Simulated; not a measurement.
**CoSi2: single-point calculation**

CoSi2 (3 atoms in the cell), computed with DFT PBEsol, scalar-relativistic, plane waves, PAW, PAW set soft_1, no spin polarisation.

The structure derives from an entry of the Crystallography Open Database. Figures and captions count atoms from 1; the log counts them from 0 in places.

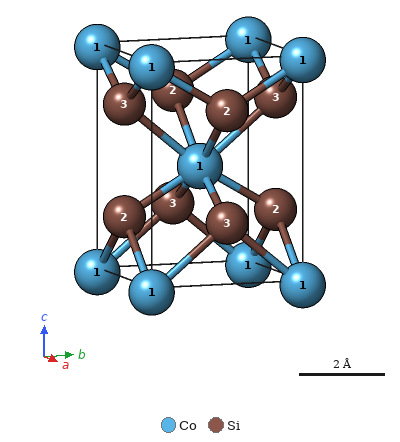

**Figure 1.** The structure (ball-and-stick view of the cell 2 times as large as that of the calculation, set on its symmetry axes, seen slightly off an axis; atoms are numbered from 1 in the order of the input).

### Summary

- outcome: converged
- space group (tolerance 0.01 Å): I4mm (107)
- electrons treated: 25
- free energy: −6337.4411 eV
- Fermi energy: 12.781 eV
- gap on the k-point mesh: none (metallic)
- pressure: −0.66 GPa
- largest force (length of the vector): 2.498 eV/Å
- hardware: 2 threads of Arm Neoverse N1, 98 GiB of memory available, shared host
- wall time: 28 s (CPU time 55 s)
- peak memory: 0.51 GiB

### Remarks

The program warns: the PAW datasets were made with another functional. The run has no spin polarisation, so a magnetic state may lie lower.

### Input file
```yaml
crystal:
  lattice:
    - [0.0, 2.6784009061, 2.6784009061]
    - [2.6784009061, 0.0, 2.6784009061]
    - [2.6784009061, 2.6784009061, 0.0]
  atoms:
    - { symbol: Co, position: [0.0200930866, -0.0200930866, -0.0200930866] }
    - { symbol: Si, position: [0.2289184659, 0.2710815341, 0.2710815341] }
    - { symbol: Si, position: [0.7289184659, 0.7710815341, 0.7710815341] }
basis:
  ecutwfc: 520.0
kpoints:
  mp_grid: { grid: [14, 14, 14] }
hamiltonian:
  xc: pbesol
  pseudopotentials: { kind: paw, paw: { folder: soft_1 } }
scf:
  occupations: { method: gaussian, width: 0.15 }
output:
  forces: true
  stress: true
  eigenvalues: true
  write_density: true
  write_potential: true
  elf: true
  volumetric_format: npy
```

Run as:
```bash
dft run input.yaml --threads 2 --pin off --max-ram 4096MiB --backend cpu --events-out ev --progress --plain --runs-dir out
```

### Log
```
Warning: [file] the record states the generating functional pbe (its physics header spells it `PBE`), which answers neither for hamiltonian.xc's functional nor for the pbesol family's — results may be inconsistent (PPs are generated against a specific XC)
Warning: [file] the record states the generating functional pbe (its physics header spells it `PBE`), which answers neither for hamiltonian.xc's functional nor for the pbesol family's — results may be inconsistent (PPs are generated against a specific XC)
Engine: dft, aarch64-unknown-linux-gnu
Pseudopotentials: kind: paw
Pseudopotential: Co, paw, valence charge 17, recommended cutoff 420 eV (normal), [file]
Pseudopotential: Si, paw, valence charge 4, recommended cutoff 420 eV (normal), [file]
Functional definition: PBEsol
  exchange = pbesol_x
  correlation = pbesol_c
Crystal: 3 atoms, lattice volume = 38.429 Å³
Basis set: ecut = 520 eV, 1037 PW (Γ), exchange–correlation on 60×60×60 points (8 copies of the dense FFT grid, shifted against one another)
Bands: 17, of which v1, the nominal top of the filled ones, is band 13 counted from 1 (12 counted from 0)
Symmetry: 8 space group operations
Space group: I4mm (ITA 107), of the structure as read, at distance tolerance 3.4e-5 Å
k-points: 244 of 2744 (time reversal used)
Non-local potential: Co, projectors of the file, l = 0: 3, l = 1: 2, l = 2: 3, l = 3: 1
Non-local potential: Si, projectors of the file, l = 0: 2, l = 1: 2, l = 2: 1
PAW form: soft (Blöchl's): semilocal exchange-correlation on the pseudo side does not see the compensation charge
PAW frozen core: Co, regenerated for the run's functional, and the local potential with it (the file was generated under x = pbe(κ = 0.804, μ = 0.2195149727645171), c = pbe(β = 0.06672455060314922))
PAW frozen core: Si, regenerated for the run's functional, and the local potential with it (the file was generated under x = pbe(κ = 0.804, μ = 0.2195149727645171), c = pbe(β = 0.06672455060314922))
PAW one-centre angular grid: Co, 590 points (default); XC on 64 Gauss nodes
PAW one-centre angular grid: Si, 110 points (default); XC on 64 Gauss nodes
Initial density: superposition of atomic densities (chi_scale 0.1, normalization cell, long waves kept (reshape's long-wave potential 0.00 eV rms))
Initial wavefunctions: pseudopotential atomic-orbital guess
Functional: x = pbesol(κ = 0.804, μ = 0.12345679012345678), c = pbesol(β = 0.046)
SCF iter   1: F=—  HF=-6338.819741 eV  |F-HF|=—  |Δ(HF+E_count)|=         —  Δρ=1.45e-1  dr2=8.99e0  ethr=3.10e-3  ⟨swp⟩=5.1  Hψ=21331  notcnv=0
preconditioner: auto → Kerker (q_TF=auto, 2.540 Å⁻¹)  [metal: Δε(μ)=0.005 eV  Ē_g=8.792 eV  σ=0.150 eV  W_gap=0.02  n_scr=14 (ndim 8)  ℏωp=24.7 eV  f_vac=0.000  D(μ)=1.09/eV (n_scr^D=8)]
SCF iter   2: F=—  HF=-6337.976308 eV  |F-HF|=—  |Δ(HF+E_count)|=   8.43e-1  Δρ=6.03e-2  dr2=2.20e0  ethr=3.10e-3  ⟨swp⟩=2.2  Hψ=8220  notcnv=0  defer=64
SCF iter   3: F=—  HF=-6337.473324 eV  |F-HF|=—  |Δ(HF+E_count)|=   5.03e-1  Δρ=2.20e-2  dr2=2.58e-1  ethr=3.10e-3  ⟨swp⟩=2.2  Hψ=7248  notcnv=0  defer=64
SCF iter   4: F=—  HF=-6337.442785 eV  |F-HF|=—  |Δ(HF+E_count)|=   3.05e-2  Δρ=1.02e-2  dr2=2.84e-2  ethr=1.03e-3  ⟨swp⟩=2.0  Hψ=6921  notcnv=0  defer=59
SCF iter   5: F=—  HF=-6337.442261 eV  |F-HF|=—  |Δ(HF+E_count)|=   5.24e-4  Δρ=4.51e-3  dr2=8.90e-3  ethr=1.13e-4  ⟨swp⟩=1.2  Hψ=4355  notcnv=0  defer=55
SCF iter   6: F=—  HF=-6337.441212 eV  |F-HF|=—  |Δ(HF+E_count)|=   1.05e-3  Δρ=1.24e-3  dr2=8.50e-4  ethr=3.56e-5  ⟨swp⟩=1.0  Hψ=4098  notcnv=0  defer=55
SCF iter   7: F=—  HF=-6337.441139 eV  |F-HF|=—  |Δ(HF+E_count)|=   7.29e-5  Δρ=1.68e-4  dr2=1.90e-5  ethr=3.40e-6  ⟨swp⟩=1.8  Hψ=5633  notcnv=0  defer=55
SCF iter   8: F=—  HF=-6337.441131 eV  |F-HF|=—  |Δ(HF+E_count)|=   7.92e-6  Δρ=2.74e-5  dr2=3.78e-7  ethr=7.60e-8  ⟨swp⟩=2.5  Hψ=5709  notcnv=0  defer=55
SCF iter   9: F=-6337.441131 eV  HF=-6337.441131 eV  |F-HF|=5.40e-9  |Δ(HF+E_count)|=   4.04e-9  Δρ=5.89e-6  dr2=1.39e-8  ethr=4.00e-10  ⟨swp⟩=10.2  Hψ=32266  notcnv=0
SCF 1 converged in 9 iterations: F = -6337.441131 eV  dr2 = 1.39e-8
  Residual-converged pass: ⟨swp⟩=1.0  Hψ=5124  notcnv=0  max |occ|·‖R‖ = 7.1e-9 eV (tolerance 1.0e-8 eV)  dr2=1.39e-8  dr2_onsite=3.76e-9  max |Δocc| = 5.2e-11
  greatest PAW one-centre occupation: 1.001 electrons in one spin orbital (limit 2), on the Co atom at site 0 (counted from 0), in its partial waves of l = 1
```

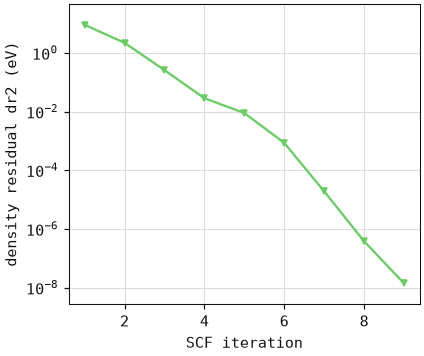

**Figure 2.** Convergence of the self-consistent field: density residual dr2 against the SCF iteration. The residual falls at every step.

```
SCF converged after 9 iterations
Free energy (F): -6337.441131 eV
Harris-Foulkes:  -6337.441131 eV  (|F-HF|=5.40e-9)
Internal energy: -6337.428655 eV  (E = F + TS)
E sigma→0 (E₀):  -6337.434893 eV
Entropy (-TS):   -0.012476 eV (-4.159 meV/atom)
Fermi energy:    12.780944 eV
--- Per-component energies (eV) ---
  E_band       = -286.311088
  E_kinetic    = 384.877550
  E_local      = -3922.311755  (includes V_loc(G=0)·N_el)
  E_nonlocal   = 481.929074
  E_hartree    = 1776.251449
  E_xc         = -208.289792
  E_vxc        = -220.475166  (∫ρ·V_xc dr)
  E_paw        = -2537.085682  (= ΣΔE_a)
  E_vpaw       = -562.827328  (= ΣTr[D̂ρ^β])
  E_aug_tail   = -0.000051  (compensation charges beyond the density's cutoff)
  E_ewald      = -2313.050989
  E_core_change = 0.251541  (= ΣΔE_core)
  E_smearing   = -0.012476  (= −TS)
  E_closure    = 0.000000  (closes the sum)
  Σ components = -6337.441131   (vs F -6337.441131, Δ=0.00e0)
--- Forces (eV/Å), atoms counted from 1 ---
  atom   1  Co     2.49783748     0.00000000     0.00000000
  atom   2  Si    -1.24890327    -0.00000000    -0.00000000
  atom   3  Si    -1.24890327    -0.00000000     0.00000000
  max |Σ_I F_I| component: 3.09e-5 eV/Å
--- Stress (GPa, compression-positive) ---
       -2.056957       0.000000       0.000000
        0.000000       0.033822       0.000000
        0.000000       0.000000       0.033822
  P = ⅓ Tr σ = -0.6631 GPa (-6.631 kbar)
--- Band table (eV; the first three rows and the last of 244) ---
  k-point 0: bands = ["-81.7069", "-45.1878", "-45.1878", "-45.1432", "-0.3607", "8.5703", "8.6904", "8.6904", "10.7529", "10.8056", "13.4115", "15.6086", "15.6086", "16.3012", "16.3687", "16.6730", "16.6730"]
  k-point 1: bands = ["-81.7068", "-45.1879", "-45.1878", "-45.1432", "-0.2832", "8.4323", "8.6667", "8.7169", "10.7275", "10.7825", "13.4754", "14.7737", "15.3379", "15.7553", "16.9212", "16.9432", "17.5285"]
  k-point 2: bands = ["-81.7068", "-45.1881", "-45.1878", "-45.1434", "-0.0516", "7.9248", "8.7337", "8.7913", "10.6657", "10.7266", "13.1426", "14.2061", "14.8344", "15.2136", "17.1193", "17.1357", "17.9027"]
  k-point 243: bands = ["-81.7067", "-45.1898", "-45.1895", "-45.1442", "4.4202", "4.9312", "6.4142", "7.0732", "10.3012", "10.5809", "10.6339", "11.1809", "12.0790", "15.7726", "16.9951", "17.9925", "20.0418"]
```

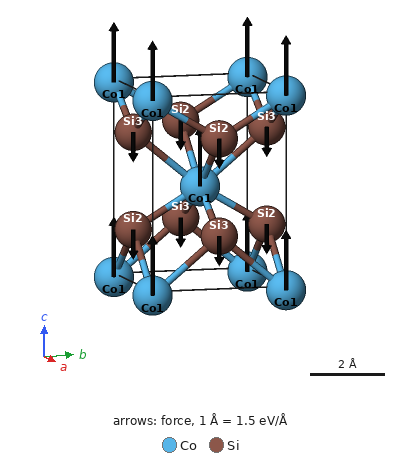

**Figure 3.** Forces on the atoms as black arrows (ball-and-stick view of the cell 2 times as large as that of the calculation, set on its symmetry axes, seen slightly off an axis; atoms are numbered from 1 in the order of the input). The largest act on Co1 (2.50 eV/Å); Si2, Si3 (1.25 eV/Å). The geometry is not a stationary point of this energy.

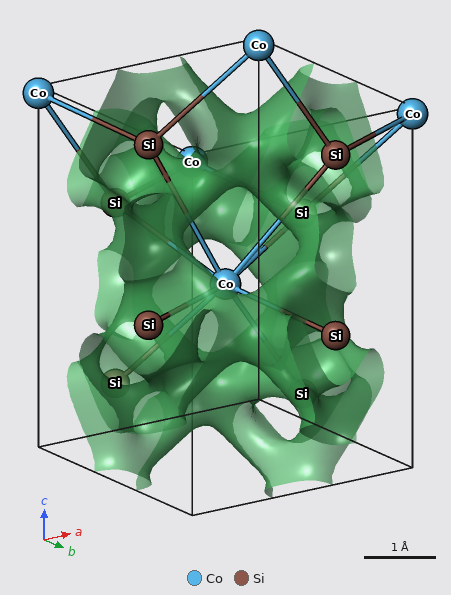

**Figure 4.** Isosurface of the electron localisation function at 0.55 (green), seen at an oblique angle. Only the valence region is drawn (cores and ρ < 0.01 e/Å³ removed). Sticks mark near contacts. The outline is the cell set on symmetry axes. The ELF exceeds this value in one network that runs through the whole crystal, counted in one cell of 6 atoms.  Values along the shortest contacts: Co–Si (2.20 Å): the ELF is about 0.50 at the midpoint. Co–Si (2.45 Å): the ELF is about 0.50 at the midpoint. In a PAW calculation such maps are meaningful between the atoms, not at the nuclei.

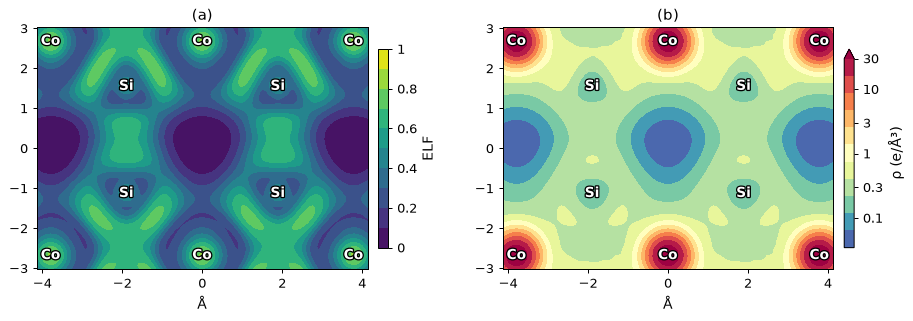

**Figure 5.** (a) ELF; (b) valence charge density (pseudo) on the (010) plane of the conventional cell. Atoms in the plane: Co and Si. Co–Si (2.20 Å): ρ is about 0.6 e/Å³ halfway; the ELF is about 0.50 at the midpoint. Co–Si (2.45 Å): ρ is about 0.4 e/Å³ halfway; the ELF is about 0.50 at the midpoint. Away from the nuclei the density in this plane falls to 0.03 e/Å³ at its lowest. The strong features right at Co lie inside the PAW spheres (semicore, d or f shells) and say nothing about bonding.
